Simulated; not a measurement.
# C₃H₄F₂: a spread of methods and bases

How do the results and run time of C₃H₄F₂ respond when the settings are drawn wide?

Program: an electronic-structure code, Gaussian basis. Level of theory: the settings change from run to run. These are calculated values, not measurements.

## (1) The geometry

An earlier PBE0-D4 in a triple-zeta def2 set relaxation fixed the geometry.

SMILES `F[C@H]1C[C@@H]1F`, 9 atoms, charge 0, spin multiplicity 1.

Atoms are counted from 1 here; the program's logs count them from 0.

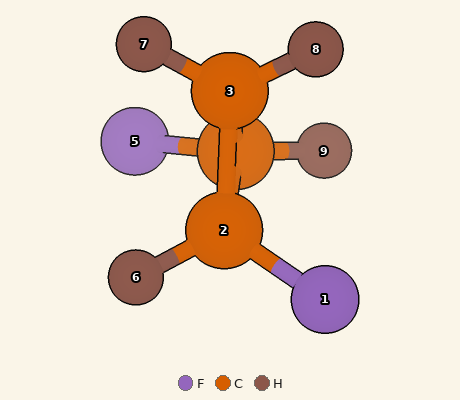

The structure; fluorine purple, carbon orange, hydrogen brown; atoms are numbered from 1 in the order of the file.

Geometry (Å):

```mol
C3H4F2
  3D, bonds by distance, orders not assigned

  9  9  0  0  0  0  0  0  0  0999 V2000
   -0.8680   -0.4950    1.6767 F   0  0
   -0.1684    0.2525    0.7810 C   0  0
    0.7759   -0.4384   -0.1500 C   0  0
   -0.5123    0.1333   -0.6494 C   0  0
   -0.4756    1.2558   -1.4171 F   0  0
    0.1046    1.2272    1.1694 H   0  0
    1.6947    0.0834   -0.3869 H   0  0
    0.8436   -1.5182   -0.1038 H   0  0
   -1.3060   -0.5468   -0.9371 H   0  0
  1  2  8  0
  2  3  8  0
  3  4  8  0
  4  5  8  0
  2  6  8  0
  3  7  8  0
  3  8  8  0
  4  9  8  0
  2  4  8  0
M  END
```

## (2) BHLYP/aug-pcseg-2

Options: a point charge of -1.00 e beside it, D3(BJ) dispersion.

The input, in.yaml:

```yaml
crystal:
  periodic: [false, false, false]
  atoms:
    - {symbol: F, position_ang: [-0.868008, -0.494951, 1.676716]}
    - {symbol: C, position_ang: [-0.168397, 0.252548, 0.780961]}
    - {symbol: C, position_ang: [0.775900, -0.438424, -0.149970]}
    - {symbol: C, position_ang: [-0.512311, 0.133312, -0.649373]}
    - {symbol: F, position_ang: [-0.475642, 1.255759, -1.417072]}
    - {symbol: H, position_ang: [0.104614, 1.227183, 1.169407]}
    - {symbol: H, position_ang: [1.694709, 0.083374, -0.386858]}
    - {symbol: H, position_ang: [0.843649, -1.518182, -0.103785]}
    - {symbol: H, position_ang: [-1.306016, -0.546820, -0.937126]}
basis:
  gaussian: {orbitals: aug-pcseg-2, point_charges: [{charge: -1.00, position_ang: [5.376, 0.029, -0.211]}]}
hamiltonian: {xc: {name: BHLYP}, dispersion: d3bj}
output: {forces: true}
```

Run with:

```
dft run in.yaml --threads 2 --pin off --events-out ev --progress --plain --max-ram 32768MiB --backend cuda --devices 0, --max-vram 18GiB
```

What it wrote, shortened:

```text
Functional definition: BHLYP
  name "BHLYP"
  cite "Becke, J. Chem. Phys. 98, 1372 (1993) doi:10.1063/1.464304"
  cite "Becke, Phys. Rev. A 38, 3098 (1988) doi:10.1103/PhysRevA.38.3098"
  cite "Lee, Yang & Parr, Phys. Rev. B 37, 785 (1988) doi:10.1103/PhysRevB.37.785"
[...]
1407 factors; their error is unknown
[...]
mean field -8608.26660802 eV, -316.3479629520 hartree, gradient 3.4e-5 eV, S^2 0.000000; 0 other end points of the search recorded, 0 dependent functions left out
[...]
reference -8608.26679519 eV, -316.3479698306 hartree; 20, 20 occupied and 302, 302 virtual orbitals, 1407 factors
Total energy: -8608.44081961 eV, -316.3543651100 hartree
Atom 0 at    -0.868008    -0.494951     1.676716 Å, force    -0.062377     0.060936    -0.060259 eV/Å
Atom 1 at    -0.168397     0.252548     0.780961 Å, force     0.340763     0.229270    -0.207120 eV/Å
Atom 2 at     0.775900    -0.438424    -0.149970 Å, force    -0.034856     0.122229    -0.010917 eV/Å
Atom 3 at    -0.512311     0.133312    -0.649373 Å, force    -0.000046    -0.346033     0.098048 eV/Å
Atom 4 at    -0.475642     1.255759    -1.417072 Å, force    -0.103572    -0.125802     0.101606 eV/Å
Atom 5 at     0.104614     1.227183     1.169407 Å, force    -0.096451    -0.392654    -0.096281 eV/Å
Atom 6 at     1.694709     0.083374    -0.386858 Å, force    -0.167518    -0.220728     0.108530 eV/Å
Atom 7 at     0.843649    -1.518182    -0.103785 Å, force     0.000207     0.377022     0.003451 eV/Å
Atom 8 at    -1.306016    -0.546820    -0.937126 Å, force     0.242987     0.299342     0.064699 eV/Å
Dipole moment:     0.412525    -0.132542    -0.055306 e Å
```

It took 4.1 s on 1 × H100 (card shared with other runs) with 2 threads of AMD EPYC 7R13, shared host; peak host memory 0.88 GiB.

Largest force 0.460 eV/Å, dipole 2.10 D.

## (3) r2SCAN50/6-31G*

This run has D4 dispersion.

in.yaml, as its differences from that of step 2:

```diff
@@ -13,4 +13,4 @@
 basis:
-  gaussian: {orbitals: aug-pcseg-2, point_charges: [{charge: -1.00, position_ang: [5.376, 0.029, -0.211]}]}
-hamiltonian: {xc: {name: BHLYP}, dispersion: d3bj}
+  gaussian: {orbitals: "6-31G*"}
+hamiltonian: {xc: {name: r2SCAN50}, dispersion: d4}
 output: {forces: true}
```

Run with:

```
dft run in.yaml --threads 2 --pin off --events-out ev --progress --plain --max-ram 32768MiB --backend cpu
```

What it wrote, shortened:

```text
Functional definition: r2SCAN50
  name "r2SCAN50"
  cite "Bursch, Neugebauer, Ehlert & Grimme, J. Chem. Phys. 156, 134105 (2022) doi:10.1063/5.0086040"
  cite "Furness, Kaplan, Ning, Perdew & Sun, J. Phys. Chem. Lett. 11, 8208 (2020) doi:10.1021/acs.jpclett.0c02405"
  cite "Furness, Kaplan, Ning, Perdew & Sun, J. Phys. Chem. Lett. 11, 9248 (2020) doi:10.1021/acs.jpclett.0c03077"
  parent r2scan
[...]
813 factors; integrals over basis functions are off by at most 7.3e-4 eV
[...]
mean field -8602.29103882 eV, -316.1283648342 hartree, gradient 3.9e-5 eV, S^2 0.000000; 0 other end points of the search recorded, 0 dependent functions left out
[...]
reference -8602.29104156 eV, -316.1283649351 hartree; 20, 20 occupied and 63, 63 virtual orbitals, 813 factors
Total energy: -8602.33045795 eV, -316.1298134606 hartree
Atom 0 at    -0.868008    -0.494951     1.676716 Å, force     0.274126     0.264049    -0.417592 eV/Å
Atom 1 at    -0.168397     0.252548     0.780961 Å, force    -0.079524    -0.093648     0.031380 eV/Å
Atom 2 at     0.775900    -0.438424    -0.149970 Å, force    -0.181369     0.102006     0.035106 eV/Å
Atom 3 at    -0.512311     0.133312    -0.649373 Å, force     0.032180     0.120914    -0.022518 eV/Å
Atom 4 at    -0.475642     1.255759    -1.417072 Å, force     0.028218    -0.435142     0.359370 eV/Å
Atom 5 at     0.104614     1.227183     1.169407 Å, force    -0.067210    -0.253048    -0.109313 eV/Å
Atom 6 at     1.694709     0.083374    -0.386858 Å, force    -0.197935    -0.099494     0.028415 eV/Å
Atom 7 at     0.843649    -1.518182    -0.103785 Å, force    -0.018923     0.222145     0.013535 eV/Å
Atom 8 at    -1.306016    -0.546820    -0.937126 Å, force     0.210437     0.172217     0.081617 eV/Å
Dipole moment:     0.200188    -0.113223    -0.038670 e Å
```

Wall time 2.9 s (2 threads of AMD EPYC 7R13, shared host).

Largest force 0.565 eV/Å, dipole 1.12 D.

## (4) B2PLYP/6-31++G**

Set apart from the defaults: multiplicity 3, atoms shaken by 0.08 Å, a point charge of 2.00 e beside it, high accuracy.

The input, in.yaml:

```yaml
crystal:
  periodic: [false, false, false]
  atoms:
    - {symbol: F, position_ang: [-0.892755, -0.529720, 1.705102]}
    - {symbol: C, position_ang: [-0.099826, 0.194931, 0.896019]}
    - {symbol: C, position_ang: [0.754125, -0.502320, -0.137098]}
    - {symbol: C, position_ang: [-0.505316, 0.254873, -0.824022]}
    - {symbol: F, position_ang: [-0.552562, 1.251144, -1.380174]}
    - {symbol: H, position_ang: [0.030877, 1.236953, 1.227349]}
    - {symbol: H, position_ang: [1.560512, 0.026220, -0.465861]}
    - {symbol: H, position_ang: [0.984801, -1.587293, -0.097903]}
    - {symbol: H, position_ang: [-1.374778, -0.631782, -0.892756]}
basis:
  gaussian: {orbitals: "6-31++G**", point_charges: [{charge: 2.00, position_ang: [6.331, 0.866, -0.344]}]}
magnetization: {spin_polarized: true, initial_magnetization: 2}
hamiltonian: {xc: {name: B2PLYP}}
accuracy: high
```

Launched as before.

What it wrote, shortened:

```text
Functional definition: B2PLYP
  name "B2PLYP"
  cite "Grimme, J. Chem. Phys. 124, 034108 (2006) doi:10.1063/1.2148954"
  cite "Becke, Phys. Rev. A 38, 3098 (1988) doi:10.1103/PhysRevA.38.3098"
  cite "Lee, Yang & Parr, Phys. Rev. B 37, 785 (1988) doi:10.1103/PhysRevB.37.785"
[...]
2561 factors; integrals over basis functions are off by at most 3.3e-9 eV
[...]
mean field -8589.31188100 eV, -315.6513895819 hartree, gradient 4.0e-8 eV, S^2 2.008961; 0 other end points of the search recorded, 0 dependent functions left out
5 core orbitals not correlated: weight in the atoms' cores, before any rotation towards them, 1.000 or more for the frozen orbitals, at most 0.000 for the correlated occupied ones
reference -8589.31191701 eV, -315.6513909054 hartree; 16, 14 occupied and 98, 100 virtual orbitals, 2561 factors
second order -24.50697875 eV of doubles, -0.00000000 eV of singles
Total energy: -8595.92880127 eV, -315.8945569169 hartree
```

Run time: 16 s. Hardware: 2 threads of AMD EPYC 7R13, shared host; peak memory 0.64 GiB.

⟨S²⟩ 2.009.

## (5) B97/def2-SVP

Options: high accuracy.

The input, in.yaml:

```yaml
crystal:
  periodic: [false, false, false]
  atoms:
    - {symbol: F, position_ang: [-0.868008, -0.494951, 1.676716]}
    - {symbol: C, position_ang: [-0.168397, 0.252548, 0.780961]}
    - {symbol: C, position_ang: [0.775900, -0.438424, -0.149970]}
    - {symbol: C, position_ang: [-0.512311, 0.133312, -0.649373]}
    - {symbol: F, position_ang: [-0.475642, 1.255759, -1.417072]}
    - {symbol: H, position_ang: [0.104614, 1.227183, 1.169407]}
    - {symbol: H, position_ang: [1.694709, 0.083374, -0.386858]}
    - {symbol: H, position_ang: [0.843649, -1.518182, -0.103785]}
    - {symbol: H, position_ang: [-1.306016, -0.546820, -0.937126]}
basis:
  gaussian: {orbitals: def2-SVP}
hamiltonian: {xc: {name: B97}}
accuracy: high
output: {forces: true}
```

The command is unchanged.

What it wrote, shortened:

```text
Functional definition: B97
  name "B97"
  cite "Becke, J. Chem. Phys. 107, 8554 (1997) doi:10.1063/1.475007"
[...]
      + integral(e_c_pw_opposite_spin*poly(b97_u_opposite, cos0, cos1, cos2))
2125 factors; integrals over basis functions are off by at most 3.1e-9 eV
[...]
mean field -8599.12312898 eV, -316.0119462951 hartree, gradient 4.9e-8 eV, S^2 0.000000; 0 other end points of the search recorded, 0 dependent functions left out
[...]
reference -8599.12313060 eV, -316.0119463547 hartree; 20, 20 occupied and 70, 70 virtual orbitals, 2125 factors
Total energy: -8599.12313060 eV, -316.0119463547 hartree
Atom 0 at    -0.868008    -0.494951     1.676716 Å, force    -0.058258    -0.043914     0.092737 eV/Å
Atom 1 at    -0.168397     0.252548     0.780961 Å, force    -0.292349    -0.233506     0.571463 eV/Å
Atom 2 at     0.775900    -0.438424    -0.149970 Å, force     0.275423    -0.156341    -0.053173 eV/Å
Atom 3 at    -0.512311     0.133312    -0.649373 Å, force    -0.105902     0.459210    -0.494778 eV/Å
Atom 4 at    -0.475642     1.255759    -1.417072 Å, force    -0.017807     0.086844    -0.077857 eV/Å
Atom 5 at     0.104614     1.227183     1.169407 Å, force     0.114425     0.429874     0.139449 eV/Å
Atom 6 at     1.694709     0.083374    -0.386858 Å, force     0.372042     0.187844    -0.127812 eV/Å
Atom 7 at     0.843649    -1.518182    -0.103785 Å, force     0.056042    -0.429957     0.045092 eV/Å
Atom 8 at    -1.306016    -0.546820    -0.937126 Å, force    -0.343616    -0.300054    -0.095121 eV/Å
Dipole moment:     0.185244    -0.104771    -0.035784 e Å
```

Run time: 14 s. Hardware: 2 threads of AMD EPYC 7R13, shared host; peak memory 0.47 GiB.

Largest force 0.683 eV/Å, dipole 1.04 D.

## (6) B97M-V/def2-TZVP

in.yaml, as its differences from that of step 5:

```diff
@@ -13,5 +13,4 @@
 basis:
-  gaussian: {orbitals: def2-SVP}
-hamiltonian: {xc: {name: B97}}
-accuracy: high
+  gaussian: {orbitals: def2-TZVP}
+hamiltonian: {xc: {name: B97M-V}}
 output: {forces: true}
```

Same command.

What it wrote, shortened:

```text
Functional definition: B97M-V
  name "B97M-V"
  cite "Mardirossian & Head-Gordon, J. Chem. Phys. 142, 074111 (2015) doi:10.1063/1.4907719"
  cite "Becke, J. Chem. Phys. 107, 8554 (1997) doi:10.1063/1.475007"
  cite "Vydrov & Van Voorhis, J. Chem. Phys. 133, 244103 (2010) doi:10.1063/1.3521275"
  # Of w^i u^j: cxij and so on, Table III.
[...]
  gx(w, u) = cx00 + cx01*u + cx02*u^2 + (cx10 + cx11*u)*w
  gss(w, u) = css00 + css02*u^2 + css10*w + (css32*w^3 + css42*w^4)*u^2
  gos(w, u) = cos00 + cos01*u + cos03*u^3 + cos10*w + cos32*w^3*u^2
[...]
      + integral(e_c_pw_mod_opposite_spin*gos(b97_w_opposite, b97_u_opposite)) + vv10(b, c)
1028 factors; their error is unknown
[...]
mean field -8610.27390070 eV, -316.4217295975 hartree, gradient 8.0e-5 eV, S^2 0.000000; 0 other end points of the search recorded, 0 dependent functions left out
[...]
reference -8610.27394623 eV, -316.4217312706 hartree; 20, 20 occupied and 159, 159 virtual orbitals, 1028 factors
Total energy: -8610.27394623 eV, -316.4217312706 hartree
Atom 0 at    -0.868008    -0.494951     1.676716 Å, force    -0.027796    -0.056951     0.016801 eV/Å
Atom 1 at    -0.168397     0.252548     0.780961 Å, force     0.125329     0.252513    -0.125849 eV/Å
Atom 2 at     0.775900    -0.438424    -0.149970 Å, force     0.069920    -0.040102    -0.013472 eV/Å
Atom 3 at    -0.512311     0.133312    -0.649373 Å, force    -0.114603    -0.258113     0.123540 eV/Å
Atom 4 at    -0.475642     1.255759    -1.417072 Å, force     0.029118     0.056118    -0.016892 eV/Å
Atom 5 at     0.104614     1.227183     1.169407 Å, force    -0.054014    -0.174750    -0.057156 eV/Å
Atom 6 at     1.694709     0.083374    -0.386858 Å, force    -0.157123    -0.095035     0.042751 eV/Å
Atom 7 at     0.843649    -1.518182    -0.103785 Å, force    -0.007387     0.188084    -0.010917 eV/Å
Atom 8 at    -1.306016    -0.546820    -0.937126 Å, force     0.136556     0.128236     0.041192 eV/Å
Dipole moment:     0.196684    -0.111241    -0.037995 e Å
```

Wall time 8.5 s (2 threads of AMD EPYC 7R13, shared host); peak memory 0.25 GiB.

Largest force 0.309 eV/Å, dipole 1.10 D.

[end of part 1 of 2]
